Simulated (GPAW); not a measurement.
# ZnGeP2 (I-42d): changed settings of a GW run in GPAW, part 2 of 2

A base run on ZnGeP2 (I-42d), then changed inputs.

GPAW 26.7.0; PBE and many-body steps on it, plane waves. Known limits of the many-body steps: not at the basis limit; no spin-orbit coupling.

So far. Step 2 (Base): The gap on the mesh goes from 1.40 eV to 1.83 eV, a correction of +0.43 eV. Step 3 (Fit frequency of the plasmon pole): Against G0W0 in GPAW (4×4×4 mesh, 128 bands, screening to 50 eV, Godby-Needs plasmon pole), the gap moves by −0.009 eV.

The database entry behind the starting cell differs from later determinations by our own check (c about 0.5 % long), so it need not match the best structure at ambient conditions.

**5. More bands than the file holds**

Level of this step: G0W0 on PBE, plane waves, PAW (GPAW).

Contents of run.py:

```python
import json
import numpy as np
from gpaw.mpi import world
from gpaw.response.g0w0 import G0W0

gw = G0W0('full.gpw',
    filename='gw',
    kpts=[0, 11],
    bands=(24, 28),
    ecut=50,
    nbands=414,
    integrate_gamma='WS',
    ppa=True)
gw.calculate()
res = {mode: {k: v for k, v in r.items() if k != 'sigma_eskwn'}
       for mode, r in gw.all_results.items()}

if world.rank == 0:
    with open('result.json', 'w') as f:
        json.dump(res, f, default=lambda x: x.tolist())
```

Run with:

```bash
mpirun -n 4 gpaw python run.py
```

Numbers of over 12 decimals in the logs are rounded to 6 here.

What it wrote:

```text
Using integrator: PointIntegrator
FrequencyGridDescriptor(from 0.000+0.000j to 0.000+27.211j eV, 2 points)
Nonperiodic BCs:  [False False False]
Using integrator: PointIntegrator
FrequencyGridDescriptor(from 0.000+0.000j to 0.000+27.211j eV, 2 points)
Nonperiodic BCs:  [False False False]
  ___  _ _ _
 |   || | | |
 | | || | | |
 |__ ||_____|
 |___|

BZ k-points: Symmetries present (total): 4

  [... matrices ...]
64 k-points: 4 x 4 x 4 Monkhorst-Pack grid + [1/8,1/8,1/8]
14 k-points in the irreducible part of the Brillouin zone
       k-points in crystal coordinates                weights
   0:     0.00000000    0.00000000    0.00000000          1/64
   1:     0.25000000   -0.25000000    0.00000000          4/64
   2:     0.25000000   -0.25000000    0.25000000          4/64
[...]
9:     0.50000000    0.25000000    0.25000000          8/64
          ...
  13:     0.50000000    0.50000000    0.50000000          1/64

Distributing spins, k-points and bands (1 x 2 x 4) over 4 processes
Number of blocks: 1

Quasi particle states:
k-points (IBZ indices): [0, 11]
Band range: (24, 28)
  [... matrices ...]
Computational parameters:
Plane wave cut-off: 50 eV
Number of bands: 414
Coulomb cutoff: None
Broadening: 0.1 eV

fxc modes: GW
Kernel: RPA
Using Godby-Needs plasmon-pole approximation:
  Fitting energy: i*E0, E0 = 1.000 Hartree
Summing all q:

Calculating screened Coulomb potential
No Coulomb truncation
FrequencyGridDescriptor(from 0.000+0.000j to 0.000+27.211j eV, 2 points)
Removing empty qpoint cache files...

Calculating chi0 body with:
    Ground state adapter containing:
    Number of spins: 1
    Number of kpoints: 64
    Number of irreducible kpoints: 14
    Number of completely occupied states: 26
    Number of partially occupied states: 26
    Occupied states memory: 25.390625 M / cpu

    Linear response parametrization:
    q_c: [0.0, 0.0, 0.0]
    Number of frequency points: 2
    Planewave cutoff: 50.0
    Number of bands: 414
    Number of planewaves: 123
    Broadening (eta): 1e-06
    comm.size: 4
    kncomm.size: 4
    blockcomm.size: 1

    Memory estimate of potentially large arrays:
        chi0_wGG: 0.461700 M / cpu
Integrating chi0 body.

Symmetries of q_c:
    Direct symmetries (Uq -> q): 4
    Indirect symmetries (TUq -> q): 4
In total 8 allowed symmetries.

  [... matrices ...]
14 groups of equivalent kpoints. 78.125% reduction.

Integral kind: response function

--- the script ended with ---
AssertionError: Increase GS-nbands or decrease chi0-nbands!
```

It took 13 s on 4 MPI ranks of Arm Neoverse V1, shared host; peak memory 1.4 GiB.

The run stopped with an error after 13 s.

The program's words: AssertionError: Increase GS-nbands or decrease chi0-nbands!

The fault put into this input: more bands than the file holds.

**6. No empty band in the sums**

run.py, as its differences from that of step 5:

```diff
@@ -10,3 +10,3 @@
     ecut=50,
-    nbands=414,
+    nbands=26,
     integrate_gamma='WS',
```

Run with:

```bash
mpirun -n 4 gpaw python run.py
```

What it wrote:

```text
Using integrator: PointIntegrator
FrequencyGridDescriptor(from 0.000+0.000j to 0.000+27.211j eV, 2 points)
Nonperiodic BCs:  [False False False]
Using integrator: PointIntegrator
FrequencyGridDescriptor(from 0.000+0.000j to 0.000+27.211j eV, 2 points)
Nonperiodic BCs:  [False False False]
  ___  _ _ _
 |   || | | |
 | | || | | |
 |__ ||_____|
 |___|

BZ k-points: Symmetries present (total): 4

  [... matrices ...]
64 k-points: 4 x 4 x 4 Monkhorst-Pack grid + [1/8,1/8,1/8]
14 k-points in the irreducible part of the Brillouin zone
       k-points in crystal coordinates                weights
   0:     0.00000000    0.00000000    0.00000000          1/64
   1:     0.25000000   -0.25000000    0.00000000          4/64
   2:     0.25000000   -0.25000000    0.25000000          4/64
[...]
9:     0.50000000    0.25000000    0.25000000          8/64
          ...
  13:     0.50000000    0.50000000    0.50000000          1/64

Distributing spins, k-points and bands (1 x 2 x 4) over 4 processes
Number of blocks: 1

Quasi particle states:
k-points (IBZ indices): [0, 11]
Band range: (24, 28)
  [... matrices ...]
Computational parameters:
Plane wave cut-off: 50 eV
Number of bands: 26
Coulomb cutoff: None
Broadening: 0.1 eV

fxc modes: GW
Kernel: RPA
Using Godby-Needs plasmon-pole approximation:
  Fitting energy: i*E0, E0 = 1.000 Hartree
Summing all q:

Calculating screened Coulomb potential
No Coulomb truncation
FrequencyGridDescriptor(from 0.000+0.000j to 0.000+27.211j eV, 2 points)
Removing empty qpoint cache files...

Calculating chi0 body with:
    Ground state adapter containing:
    Number of spins: 1
    Number of kpoints: 64
    Number of irreducible kpoints: 14
    Number of completely occupied states: 26
    Number of partially occupied states: 26
[...]
Number of frequency points: 2
    Planewave cutoff: 50.0
    Number of bands: 26
    Number of planewaves: 123
    Broadening (eta): 1e-06
    comm.size: 4
    kncomm.size: 4
    blockcomm.size: 1

    Memory estimate of potentially large arrays:
        chi0_wGG: 0.461700 M / cpu
Integrating chi0 body.

Symmetries of q_c:
    Direct symmetries (Uq -> q): 4
    Indirect symmetries (TUq -> q): 4
In total 8 allowed symmetries.

  [... matrices ...]
14 groups of equivalent kpoints. 78.125% reduction.

Integral kind: response function
Integrating chi0 head and wings.

Symmetries of q_c:
    Direct symmetries (Uq -> q): 4
    Indirect symmetries (TUq -> q): 4
In total 8 allowed symmetries.

  [... matrices ...]
14 groups of equivalent kpoints. 78.125% reduction.

Integral kind: response function wings

Calculating chi0 body with:
    Ground state adapter containing:
    Number of spins: 1
    Number of kpoints: 64
    Number of irreducible kpoints: 14
    Number of completely occupied states: 26
    Number of partially occupied states: 26
    Occupied states memory: 25.390625 M / cpu

    Linear response parametrization:
[... the further q-points ...]

Results:
f:      Occupation numbers
eps:     KS-eigenvalues [eV]
vxc:     KS vxc [eV]
exx:     Exact exchange [eV]
sigma:   Self-energies [eV]
dsigma:  Self-energy derivatives
Z:       Renormalization factors
qp:      QP-energies [eV]

k-point 0 (0): (0.000, 0.000, 0.000)                GW
band       f     eps     vxc     exx   sigma  dsigma       Z      qp
                                                                   GW
  24   1.000   5.136 -16.003 -17.754     nan     nan     nan     nan
  25   1.000   5.193 -16.032 -17.816     nan     nan     nan     nan
  26   0.000   6.701 -15.485 -11.218     nan     nan     nan     nan
[...]
k-point 1 (11): (0.500, 0.500, 0.000)                GW
band       f     eps     vxc     exx   sigma  dsigma       Z      qp
                                                                   GW
[...]
26   0.000   6.594 -14.017 -10.096     nan     nan     nan     nan
  27   0.000   6.594 -14.017 -10.096     nan     nan     nan     nan
```

Wall time 35 s (4 MPI ranks); peak memory 3.5 GiB; 2.4 min of CPU time.

The run ended normally, though the input holds a fault or crude settings.

The fault put into this input: no empty band in the sums.

**7. The runs together**

Times are wall times on 4 MPI ranks of Arm Neoverse V1, shared host, good to a factor of about two.

```csv
run,mesh,bands,screening cutoff (eV),DFT gap (eV),gap on the mesh (eV),direct (eV),time
base,4×4×4,128,50,1.402,1.828,1.828,7.3 min
fit frequency of the plasmon pole,4×4×4,128,50,1.402,1.818,1.818,7.4 min
low response cutoff,4×4×4,128,20,1.402,1.634,1.634,7.1 min
```

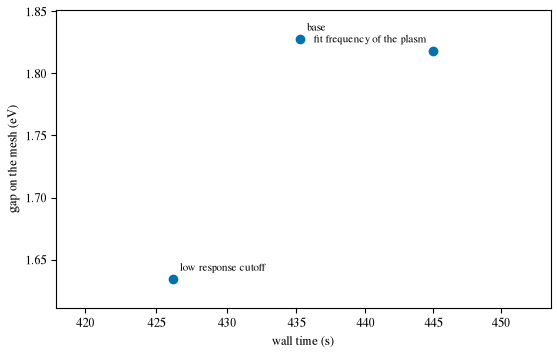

Result against wall time.

**8. Summary of results**

| Property | Result |
| --- | --- |
| base | 1.828 eV |
| fit frequency of the plasmon pole | 1.818 eV |
| low response cutoff | 1.634 eV |
| known limits | not at the basis limit; no spin-orbit coupling |

In words: Fit frequency of the plasmon pole: −0.009 eV against base (keys changed: E0). Low response cutoff: −0.194 eV against base (keys changed: ecut_chi). Bands and cutoff are finite, so the gap is not at the basis limit. The miss can reach some tenths of an eV and take either sign; the mesh is an error of its own. These stock PAW sets were not made for GW; the filled d or f shell of Ge lies in the frozen core, which bears on start and correction. In the G0W0 runs levels were corrected at 2 k points alone, so a gap called «on the mesh» is the least over those, and an edge elsewhere would be missed. The many-body steps are scalar-relativistic: spin-orbit coupling is not in them.

[Paths, hosts, dates, memory and timing lines, banners, echoed tables and standing remarks are left out of the program output.]

[Logs are printed without paths, hosts, clocks, repeated set-up lines and the standing remarks that a program may print on its own settings, such as how far it seeks lower states.]

[Runs of the session that timed out or met a known fault of the program may be left out.]

[Hosts, paths, dates, database ids (printed as entryN), source tags and the programs' standing remarks are cut or masked in the printed files.]
